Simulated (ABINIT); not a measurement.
## Positron calculation, with input and output: Sc (part 1 of 2)

System: Sc (P6₃/mmc, 2 atoms in the cell).
Method: Kohn-Sham DFT of a periodic cell, PBEsol, JTH PAW PBE v2.0, no spin polarisation (ABINIT 10.8.3).

The structure derives from an entry of the Crystallography Open Database.

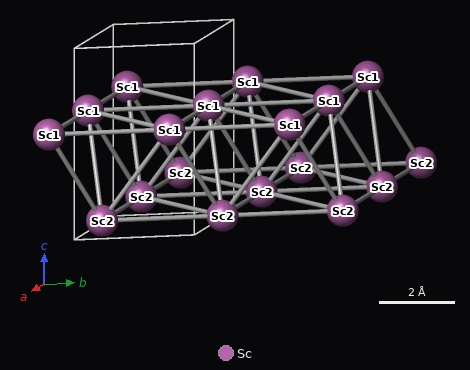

Figure 1. The structure (ball-and-stick view of the cell of the calculation, repeated 3 × 3 × 1, seen slightly off an axis; atoms are numbered from 1 in the order of the input). Near neighbours in the crystal (not all of them lie inside the picture): Sc has 12 Sc at 3.26 to 3.31 Å.

## The input
```
ndtset 2

pp_dirpath "./"
pseudos "Sc.GGA_PBE-JTH.xml"

acell 3.309 3.309 5.2733 Angstrom
rprim
     1.0000000000     0.0000000000     0.0000000000
    -0.5000000000     0.8660254038     0.0000000000
     0.0000000000     0.0000000000     1.0000000000
ntypat 1
znucl 21
natom 2
typat 1 1
xred
            2/3            1/3            3/4
            1/3            2/3            1/4

ecut 13.0
pawecutdg 26.0

ixc -116133

nstep 80

iomode 3
prteig 0
prtebands 0
prtwf 0

kptopt1 1
ngkpt1 6 6 4
nshiftk1 1
shiftk1 0.0 0.0 0.0
nband1 15
occopt1 3
tsmear1 0.00734986
tolvrs1 1.0e-10
prtden1 1

positron2 1
ixcpositron2 3
getden2 1
kptopt2 0
nkpt2 1
kpt2 0.0 0.0 0.0
nband2 1
occopt2 2
occ2 1.0
posocc2 1.0
toldfe2 1.0e-9
optforces2 0
optstress2 0
prtden2 0
```

Machine: 1 thread of Intel Xeon @ 2.70GHz, 189 GiB of memory available, shared host.

Launch command:
```bash
abinit run.abi > log 2>&1
```

## What the program printed
```
.Version 10.8.3 of ABINIT
 DATASET    1 : space group P6_3/m m c (#194); Bravais hP (primitive hexag.)
================================================================================
 Values of the parameters that define the memory need for DATASET  1.
     intxc =       0    ionmov =       0      iscf =      17    lmnmax =      18
     lnmax =       6     mgfft =      36  mpssoang =       3    mqgrid =    3001
     natom =       2  nloc_mem =       2    nspden =       1   nspinor =       1
    nsppol =       1      nsym =      24    n1xccc =       1    ntypat =       1
    occopt =       3   xclevel =       2
       mpw =         780          nfft =       20736          nkpt =          21
 PAW method is used; the additional fine FFT grid is defined by:
   mgfftf=        48    nfftf =     43200
================================================================================
================================================================================

 DATASET    2 : space group P6_3/m m c (#194); Bravais hP (primitive hexag.)
================================================================================
 Values of the parameters that define the memory need for DATASET  2.
     intxc =       0    ionmov =       0      iscf =      17    lmnmax =      18
     lnmax =       6     mgfft =      36  mpssoang =       3    mqgrid =    3001
     natom =       2  nloc_mem =       2    nspden =       1   nspinor =       1
    nsppol =       1      nsym =      24    n1xccc =       1    ntypat =       1
    occopt =       2   xclevel =       2
       mpw =         375          nfft =       20736          nkpt =           1
 PAW method is used; the additional fine FFT grid is defined by:
   mgfftf=        48    nfftf =     43200
================================================================================
================================================================================

--------------------------------------------------------------------------------
------------- Echo of variables that govern the present computation ------------
--------------------------------------------------------------------------------
 -outvars: echo values of preprocessed input variables --------
            acell      6.2531037506E+00  6.2531037506E+00  9.9650927797E+00 Bohr
              amu      4.49559100E+01
             ecut      1.30000000E+01 Hartree
           getden1          0
           getden2          1
              ixc     -116133
      ixcpositron1          1
      ixcpositron2          3
           jdtset        1    2
           kptopt1          1
           kptopt2          0
         kptrlatt        6    0    0      0    6    0      0    0    4
          kptrlen1     3.75186225E+01
          kptrlen2     3.00000000E+01
            natom           2
            nband1         15
            nband2          1
           ndtset           2
            ngfft          24      24      36
          ngfftdg          30      30      48
             nkpt1         21
             nkpt2          1
            nstep          80
             nsym          24
           ntypat           1
           occopt1          3
           occopt2          2
        optforces1          2
        optforces2          0
        optstress1          1
        optstress2          0
        pawecutdg      2.60000000E+01 Hartree
         positron1          0
         positron2          1
           prtden1          1
           prtden2          0
        prtebands           0
           prteig           0
            prtwf           0
            rprim      1.0000000000E+00  0.0000000000E+00  0.0000000000E+00
                      -5.0000000000E-01  8.6602540380E-01  0.0000000000E+00
                       0.0000000000E+00  0.0000000000E+00  1.0000000000E+00
           shiftk1     0.00000000E+00  0.00000000E+00  0.00000000E+00
           shiftk2     5.00000000E-01  5.00000000E-01  5.00000000E-01
          spgroup         194
           toldfe1     0.00000000E+00 Hartree
           toldfe2     1.00000000E-09 Hartree
           tolvrs1     1.00000000E-10
           tolvrs2     0.00000000E+00
           tsmear1     7.34986000E-03 Hartree
           tsmear2     1.00000000E-02 Hartree
            typat      1  1
           useylm           1
           xangst      1.6545000000E+00  9.5522602039E-01  3.9549750000E+00
                       9.5439126393E-17  1.9104520408E+00  1.3183250000E+00
            xcart      3.1265518753E+00  1.8051155669E+00  7.4738195848E+00
                       1.8035381058E-16  3.6102311338E+00  2.4912731949E+00
             xred      6.6666666667E-01  3.3333333333E-01  7.5000000000E-01
                       3.3333333333E-01  6.6666666667E-01  2.5000000000E-01
            znucl       21.00000

================================================================================

 chkinp: Checking input parameters for consistency, jdtset=   1.

 chkinp: Checking input parameters for consistency, jdtset=   2.

================================================================================
== DATASET  1 ==================================================================

--- !DatasetInfo
iteration_state: {dtset: 1, }
dimensions: {natom: 2, nkpt: 21, mband: 15, nsppol: 1, nspinor: 1, nspden: 1, mpw: 780, }
cutoff_energies: {ecut:  13.0, pawecutdg:  26.0, }
electrons: {nelect:   2.20000000E+01, charge:   0.00000000E+00, occopt:   3.00000000E+00, tsmear:   7.34986000E-03, }
meta: {optdriver: 0, ionmov: 0, optcell: 0, iscf: 17, paral_kgb: 0, }
...

 Real(R)+Recip(G) space primitive vectors, cartesian coordinates (Bohr,Bohr^-1):
 R(1)=  6.2531038  0.0000000  0.0000000  G(1)=  0.1599206  0.0923302  0.0000000
 R(2)= -3.1265519  5.4153467  0.0000000  G(2)=  0.0000000  0.1846604  0.0000000
 R(3)=  0.0000000  0.0000000  9.9650928  G(3)=  0.0000000  0.0000000  0.1003503
 Unit cell volume ucvol=  3.3744519E+02 bohr^3
 Angles (23,13,12)=  9.00000000E+01  9.00000000E+01  1.20000000E+02 degrees

 Coarse grid specifications (used for wave-functions):

 getcut: wavevector=  0.0000  0.0000  0.0000  ngfft=  24  24  36
         ecut(hartree)=     13.000   => boxcut(ratio)=   2.22579

 getcut : COMMENT -
  Note that boxcut > 2.2 ; recall that boxcut=Gcut(box)/Gcut(sphere) = 2
  is sufficient for exact treatment of convolution.
  Such a large boxcut is a waste : you could raise ecut
  e.g. ecut=   16.100971 Hartrees makes boxcut=2

 Fine grid specifications (used for densities):

 getcut: wavevector=  0.0000  0.0000  0.0000  ngfft=  30  30  48
         ecut(hartree)=     26.000   => boxcut(ratio)=   2.09168

--- Pseudopotential description ------------------------------------------------
- pspini: atom type   1  psp file is ./Sc.GGA_PBE-JTH.xml
 Pseudopotential format is: paw10
 basis_size (lnmax)=  6 (lmn_size= 18), orbitals=   0   0   1   1   2   2
 Spheres core radius: rc_sph= 2.41050872
 Shapefunction is BESSEL type: shapef(r,l)=aa(1,l)*jl(q(1,l)*r)+aa(2,l)*jl(q(2,l)*r)
 Radius for shape functions =  2.10063212
 Compensation charge density is not taken into account in XC energy/potential

   6.90162089E+02                                ecore*ucvol(ha*bohr**3)
--------------------------------------------------------------------------------

================================================================================

--- !BeginCycle
iteration_state: {dtset: 1, }
solver: {iscf: 17, nstep: 80, nline: 4, wfoptalg: 10, }
tolerances: {tolvrs: 1.00E-10, }
...

     iter   Etot(hartree)      deltaE(h)  residm     nres2
 ETOT  1  -93.490975631880    -9.349E+01 1.658E+00 2.846E+00
 ETOT  2  -93.944886847131    -4.539E-01 7.727E-02 6.545E-01
 ETOT  3  -93.945770904634    -8.841E-04 3.627E-02 2.831E-01
 ETOT  4  -93.945471486282     2.994E-04 4.817E-03 2.517E-03
 ETOT  5  -93.945473926060    -2.440E-06 2.090E-03 2.294E-03
 ETOT  6  -93.945473841913     8.415E-08 3.194E-04 8.449E-04
 ETOT  7  -93.945473138258     7.037E-07 7.118E-04 6.640E-05
 ETOT  8  -93.945473102443     3.581E-08 9.329E-05 1.722E-06
 ETOT  9  -93.945473110122    -7.679E-09 1.107E-04 8.086E-08
 ETOT 10  -93.945473112290    -2.168E-09 2.290E-05 1.250E-08
 ETOT 11  -93.945473113347    -1.057E-09 6.485E-05 3.632E-09
 ETOT 12  -93.945473113881    -5.346E-10 2.094E-05 3.370E-10
 ETOT 13  -93.945473114201    -3.193E-10 4.157E-05 5.936E-11

 At SCF step   13       nres2   =  5.94E-11 < tolvrs=  1.00E-10 =>converged.

 Cartesian components of stress tensor (hartree/bohr^3)
  sigma(1 1)=  7.13790260E-05  sigma(3 2)=  0.00000000E+00
  sigma(2 2)=  7.13790258E-05  sigma(3 1)=  0.00000000E+00
  sigma(3 3)=  1.01161235E-04  sigma(2 1)=  0.00000000E+00

--- !ResultsGS
iteration_state: {dtset: 1, }
comment   : Summary of ground state results
lattice_vectors:
- [  6.2531038,   0.0000000,   0.0000000, ]
- [ -3.1265519,   5.4153467,   0.0000000, ]
- [  0.0000000,   0.0000000,   9.9650928, ]
lattice_lengths: [   6.25310,    6.25310,    9.96509, ]
lattice_angles: [ 90.000,  90.000, 120.000, ] # degrees, (23, 13, 12)
lattice_volume:   3.3744519E+02
convergence: {deltae: -3.193E-10, res2:  5.936E-11, residm:  4.157E-05, diffor: null, }
etotal    :  -9.39454731E+01
entropy   :   0.00000000E+00
fermie    :   2.33312833E-01
cartesian_stress_tensor: # hartree/bohr^3
- [  7.13790260E-05,   0.00000000E+00,   0.00000000E+00, ]
- [  0.00000000E+00,   7.13790258E-05,   0.00000000E+00, ]
- [  0.00000000E+00,   0.00000000E+00,   1.01161235E-04, ]
pressure_GPa:  -2.3921E+00
xred      :
- [  6.6667E-01,   3.3333E-01,   7.5000E-01, Sc]
- [  3.3333E-01,   6.6667E-01,   2.5000E-01, Sc]
cartesian_forces: # hartree/bohr
- [  7.53566441E-29,   6.83684238E-29,  -0.00000000E+00, ]
- [ -7.53566441E-29,  -6.83684238E-29,  -0.00000000E+00, ]
force_length_stats: {min:   1.01749030E-28, max:   1.01749030E-28, mean:   1.01749030E-28, }
...

 Integrated electronic density in atomic spheres:
 ------------------------------------------------
 Atom  Sphere_radius  Integrated_density
    1        2.41051          9.10719277
    2        2.41051          9.10719277

================================================================================

 ----iterations are completed or convergence reached----

 Mean square residual over all n,k,spin=   19.383E-08; max=  41.575E-06
 reduced coordinates (array xred) for    2 atoms
       0.666666666667      0.333333333333      0.750000000000
       0.333333333333      0.666666666667      0.250000000000
 rms dE/dt=  2.8560E-28; max dE/dt=  5.3853E-28; dE/dt below (all hartree)
    1      -0.000000000000     -0.000000000000      0.000000000000
    2       0.000000000000      0.000000000000      0.000000000000

 cartesian coordinates (angstrom) at end:
    1      1.65450000000000     0.95522602039140     3.95497500000000
    2      0.00000000000000     1.91045204078280     1.31832500000000

 cartesian forces (hartree/bohr) at end:
    1      0.00000000000000     0.00000000000000    -0.00000000000000
    2     -0.00000000000000    -0.00000000000000    -0.00000000000000
 frms,max,avg= 5.8744830E-29 7.5356644E-29   0.000E+00  0.000E+00  0.000E+00 h/b
```
